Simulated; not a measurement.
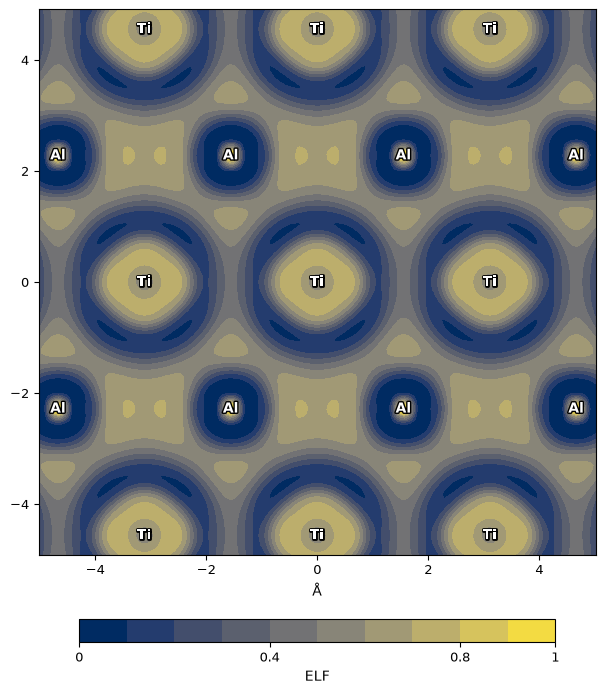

Figure 1: TiAl. ELF on the (011) plane of the conventional cell.

Space group P4/mmm; a structure from a database of computed crystals, not necessarily the ambient phase; computed pressure about −3 GPa in this cell; computed without spin polarisation; PAW files of the earlier set (soft_1).

Level of theory: DFT PBEsol, scalar-relativistic, plane waves, PAW.

Question: Read the bonding off the picture.

Answer: Atoms in the plane: Ti and Al.
Ti–Al (2.76 Å): the ELF is about 0.30 at the midpoint (no localised pair shows between them).
Ti–Ti (3.11 Å): the ELF is about 0.45 at the midpoint.
The features right at Ti lie inside the PAW spheres, where the map follows smoothed inner orbitals and isn't to be read closely.

Question: Metal or insulator at this level of theory?

Answer: It is metallic or semimetallic at this level of theory: no gap opens.

The PBEsol single point behind this (2 atoms in its input) took 15 s (wall time) on one thread of Arm Neoverse V1, with a peak memory of 0.45 GiB. The host was shared, and the program was a development build.
